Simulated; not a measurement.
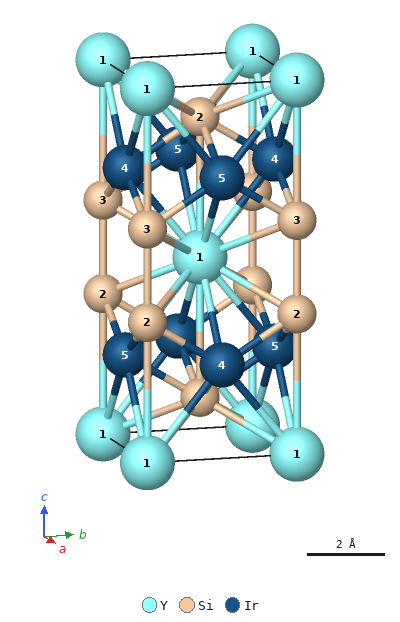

*The input geometry (ball-and-stick view of the cell 2 times as large as that of the calculation, set on its symmetry axes, seen slightly off an axis; atoms are numbered from 1 in the order of the input).*

## Run report: YIr2Si2, single-point calculation

The run: single-point calculation of YIr2Si2 (5 atoms in the cell). Method and program: DFT r2SCAN, scalar-relativistic, plane waves, PAW, no spin polarisation.

The structure derives from an entry of the Crystallography Open Database. Figures and captions count atoms from 1; the log counts them from 0 in places.

### Input
```yaml
crystal:
  lattice:
    - [4.05, 0.0, 0.0]
    - [0.0, 4.05, 0.0]
    - [-2.025, -2.025, 4.9525]
  atoms:
    - { symbol: "Y", position: [0.0, 0.0, 0.0] }
    - { symbol: Si, position: [0.375, 0.375, 0.75] }
    - { symbol: Si, position: [0.625, 0.625, 0.25] }
    - { symbol: Ir, position: [0.25, 0.75, 0.5] }
    - { symbol: Ir, position: [0.75, 0.25, 0.5] }
basis:
  ecutwfc: 500
  fft_grid_basis: typed
kpoints:
  mp_grid: { grid: [10, 10, 10] }
hamiltonian:
  xc: r2scan
  pseudopotentials: { kind: paw }
scf:
  occupations: { method: gaussian, width: 0.05 }
output:
  forces: true
  stress: true
  eigenvalues: true
  bader: true
  write_density: true
  volumetric_format: npy
```

Command:
```bash
dft run input.yaml --threads 2 --pin off --max-ram 4096MiB --backend cpu --events-out ev --progress --plain --runs-dir out
```

### Log
```
Engine: dft, aarch64-unknown-linux-gnu
Pseudopotentials: kind: paw
Pseudopotential: Y, paw, valence charge 11, recommended cutoff 500 eV (meta_gga), Y.paw
Pseudopotential: Si, paw, valence charge 4, recommended cutoff 500 eV (meta_gga), Si.paw
Pseudopotential: Ir, paw, valence charge 17, recommended cutoff 500 eV (meta_gga), Ir.paw
Functional definition: r2SCAN
  parameter k0 = 0.174
  parameter k1 = 0.065
  parameter a1 = 4.9479
  exchange = r2scan_x(k0 = k0, k1 = k1, a1 = a1)
  correlation = r2scan_c
Crystal: 5 atoms, lattice volume = 81.233 Å³
Basis set: ecut = 500 eV, 2083 PW (Γ), exchange–correlation on 120×120×180 points (64 copies of the dense FFT grid, shifted against one another)
Bands: 32, of which v1, the nominal top of the filled ones, is band 27 counted from 1 (26 counted from 0)
Symmetry: 16 space group operations
Space group: I4/mmm (ITA 139), of the structure as read, at distance tolerance 4.3e-5 Å
k-points: 102 of 1000
Non-local potential: Y, projectors of the file, l = 0: 3, l = 1: 2, l = 2: 2, l = 3: 1
Non-local potential: Si, projectors of the file, l = 0: 2, l = 1: 2, l = 2: 2
Non-local potential: Ir, projectors of the file, l = 0: 3, l = 1: 2, l = 2: 2, l = 3: 1
PAW form: soft (Blöchl's): semilocal exchange-correlation on the pseudo side does not see the compensation charge
PAW frozen core: Y, regenerated for the run's functional (the file was generated under x = pbe(κ = 0.804, μ = 0.2195149727645171), c = pbe(β = 0.06672455060314922))
PAW frozen core: Si, regenerated for the run's functional (the file was generated under x = pbe(κ = 0.804, μ = 0.2195149727645171), c = pbe(β = 0.06672455060314922))
PAW frozen core: Ir, regenerated for the run's functional (the file was generated under x = pbe(κ = 0.804, μ = 0.2195149727645171), c = pbe(β = 0.06672455060314922))
PAW one-centre angular grid: Y, 590 points (default); XC on 160 Gauss nodes
PAW one-centre angular grid: Si, 302 points (default); XC on 160 Gauss nodes
PAW one-centre angular grid: Ir, 590 points (default); XC on 160 Gauss nodes
Initial density: superposition of atomic densities (neutral atoms: chi_scale 0, normalization atom), corrected by the library's trained network
Initial wavefunctions: pseudopotential atomic-orbital guess
Functional: x = r2scan, c = r2scan; τ floored in thin density (d = 2e-4 eV/Å³)
SCF iter   1: F=—  HF=-29041.139433 eV  |F-HF|=—  |Δ(HF+E_count)|=         —  Δρ=1.35e-2  dr2=2.86e-1  dr2_τ=1.78e-1  ethr=1.77e-3  ⟨swp⟩=5.9  Hψ=13489  notcnv=0
preconditioner: auto → Kerker (q_TF=auto, 2.541 Å⁻¹)  [metal: Δε(μ)=0.015 eV  Ē_g=10.696 eV  σ=0.050 eV  W_gap=0.17  n_scr=32 (ndim 8)  ℏωp=24.4 eV  f_vac=0.000  D(μ)=1.47/eV (n_scr^D=10)]
SCF iter   2: F=—  HF=-29041.184094 eV  |F-HF|=—  |Δ(HF+E_count)|=   4.47e-2  Δρ=5.22e-3  dr2=3.73e-2  dr2_τ=8.19e-3  ethr=5.40e-4  ⟨swp⟩=2.7  Hψ=5723  notcnv=0  defer=123
SCF iter   3: F=—  HF=-29041.182314 eV  |F-HF|=—  |Δ(HF+E_count)|=   1.78e-3  Δρ=2.38e-3  dr2=7.14e-3  dr2_τ=2.43e-4  ethr=7.04e-5  ⟨swp⟩=2.1  Hψ=4124  notcnv=0  defer=123
SCF iter   4: F=—  HF=-29041.181529 eV  |F-HF|=—  |Δ(HF+E_count)|=   7.85e-4  Δρ=4.71e-4  dr2=2.22e-4  dr2_τ=5.87e-6  ethr=1.35e-5  ⟨swp⟩=2.2  Hψ=4866  notcnv=0  defer=123
SCF iter   5: F=—  HF=-29041.181547 eV  |F-HF|=—  |Δ(HF+E_count)|=   1.79e-5  Δρ=8.93e-5  dr2=6.98e-6  dr2_τ=7.85e-7  ethr=4.18e-7  ⟨swp⟩=2.0  Hψ=4801  notcnv=0  defer=123
SCF iter   6: F=—  HF=-29041.181556 eV  |F-HF|=—  |Δ(HF+E_count)|=   8.96e-6  Δρ=2.26e-5  dr2=4.62e-7  dr2_τ=3.30e-8  ethr=1.32e-8  ⟨swp⟩=2.0  Hψ=4739  notcnv=0  defer=123
SCF iter   7: F=-29041.181556 eV  HF=-29041.181556 eV  |F-HF|=4.85e-9  |Δ(HF+E_count)|=   2.11e-7  Δρ=5.54e-6  dr2=5.99e-8  dr2_τ=2.04e-9  ethr=1.89e-10  ⟨swp⟩=10.7  Hψ=14649  notcnv=0
SCF 1 converged in 7 iterations: F = -29041.181556 eV  dr2 = 5.99e-8
  greatest PAW one-centre occupation: 1.001 electrons in one spin orbital (limit 2), on the Ir atom at site 4 (counted from 0), in its partial waves of l = 1
```

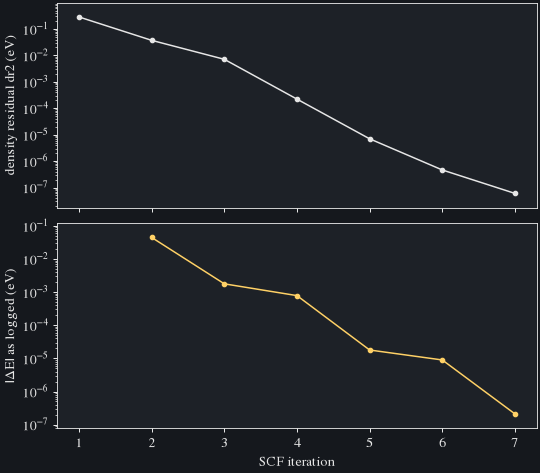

*Convergence of the self-consistent field: density residual dr2 and size of the energy change against the SCF iteration.*

The residual falls at every step.

```
SCF converged after 7 iterations
Free energy (F): -29041.181556 eV
Harris-Foulkes:  -29041.181556 eV  (|F-HF|=4.85e-9)
Internal energy: -29041.179664 eV  (E = F + TS)
E sigma→0 (E₀):  -29041.180610 eV
Entropy (-TS):   -0.001892 eV (-0.378 meV/atom)
Fermi energy:    16.665420 eV
--- Per-component energies (eV) ---
  E_band       = -477.770043
  E_kinetic    = 1646.036898
  E_local      = -4368.793733  (includes V_loc(G=0)·N_el)
  E_nonlocal   = 244.885292
  E_hartree    = 1738.157944
  E_xc         = -789.108206
  E_vxc        = -999.945864  (∫ρ·V_xc dr)
  E_paw        = -22380.635888  (= ΣΔE_a)
  E_vpaw       = -534.890072  (= ΣTr[D̂ρ^β])
  E_aug_tail   = -0.000006  (compensation charges beyond the density's cutoff)
  E_vtau       = 58.633376  (kinetic-family band-sum trace: ∫τ·v_τ [+ j·A + Jᵃ·Aᵃ] dr)
  E_ewald      = -5130.781358
  E_core_change = -0.940606  (= ΣΔE_core)
  E_smearing   = -0.001892  (= −TS)
  E_closure    = -0.000000  (closes the sum)
  Σ components = -29041.181556   (vs F -29041.181556, Δ=0.00e0)
--- Forces (eV/Å), atoms counted from 1 ---
  atom   1  Y     -0.00000000     0.00000000     0.00000000
  atom   2  Si     0.00000000     0.00000000     0.70879868
  atom   3  Si    -0.00000000     0.00000000    -0.70879868
  atom   4  Ir     0.00000000     0.00000000    -0.00000000
  atom   5  Ir    -0.00000000     0.00000000     0.00000000
  max |Σ_I F_I| component: 3.47e-18 eV/Å
--- Stress (GPa, compression-positive) ---
        3.108495      -0.000000      -0.000000
       -0.000000       3.108495       0.000000
       -0.000000       0.000000       2.717230
  P = ⅓ Tr σ = 2.9781 GPa (29.781 kbar)
--- Band table (eV; the first three rows and the last of 102) ---
  k-point 0: bands = ["-77.9656", "-77.9407", "-34.4718", "-34.4718", "-34.2260", "-34.2260", "-34.1555", "-34.0982", "-27.6012", "-6.9628", "-6.9423", "-6.9423", "4.0206", "7.3308", "9.0284", "10.6676", "10.7627", "10.7627", "12.8065", "13.4657", "13.4657", "13.9244", "14.4207", "15.2087", "15.3159", "15.3159", "15.9933", "17.3101", "19.1935", "19.1935", "19.5644", "20.5680"]
  k-point 1: bands = ["-77.9656", "-77.9407", "-34.4718", "-34.4718", "-34.2260", "-34.2260", "-34.1556", "-34.0982", "-27.6010", "-6.9656", "-6.9419", "-6.9419", "4.0852", "7.1979", "9.1004", "10.6715", "10.7573", "10.7573", "12.6409", "13.4245", "13.4245", "13.7205", "14.6217", "15.2292", "15.3616", "15.3616", "16.2864", "17.3101", "19.3359", "19.3359", "19.5132", "20.6619"]
  k-point 2: bands = ["-77.9656", "-77.9407", "-34.4718", "-34.4718", "-34.2260", "-34.2260", "-34.1557", "-34.0981", "-27.6005", "-6.9727", "-6.9411", "-6.9411", "4.2725", "6.8753", "9.2297", "10.6817", "10.7439", "10.7439", "12.3244", "13.3172", "13.3172", "13.3393", "15.0847", "15.2470", "15.4940", "15.4940", "16.9554", "17.3100", "19.3849", "19.7257", "19.7257", "20.7283"]
  k-point 101: bands = ["-77.9531", "-77.9531", "-34.5050", "-34.5049", "-34.2014", "-34.2014", "-34.1258", "-34.1257", "-27.5901", "-7.0420", "-7.0385", "-6.9446", "6.3089", "8.1453", "9.0239", "9.0355", "12.1762", "12.2308", "12.2741", "12.4361", "12.6139", "12.6630", "13.2703", "14.5532", "14.5823", "14.5924", "14.7106", "17.7368", "17.7984", "19.8443", "21.0085", "21.1380"]
--- Bader charges: 5 sites ---
  site symbol  charge [e]  shift [e]
     0      Y      1.7887     0.0000
     1     Si      0.8556     0.0335
     2     Si      0.8555     0.0335
     3     Ir     -1.7499     0.0335
     4     Ir     -1.7499     0.0335
  estimated error of the sums over rays = 8.8e-4 e
```

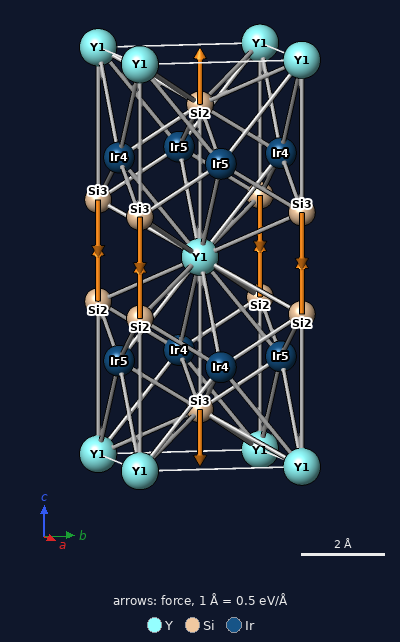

*Forces on the atoms as orange arrows (ball-and-stick view of the cell 2 times as large as that of the calculation, set on its symmetry axes, seen slightly off an axis; atoms are numbered from 1 in the order of the input).*

The largest act on Si2, Si3 (0.71 eV/Å). The geometry is not a stationary point of this energy.

### Results in brief

| quantity | value |
| --- | --- |
| outcome | converged |
| space group (tolerance 0.01 Å) | I4/mmm (139) |
| electrons treated | 53 |
| free energy | −29041.1816 eV |
| Fermi energy | 16.665 eV |
| gap on the k-point mesh | none (metallic) |
| pressure | 2.98 GPa |
| largest force (length of the vector) | 0.709 eV/Å |
| hardware | 2 threads of Arm Neoverse N1, 98 GiB of memory available, shared host |
| wall time | 69 s (CPU time 2.3 min) |
| peak memory | 0.69 GiB |

### Remarks

Spin–orbit coupling is left out, which matters for Ir.
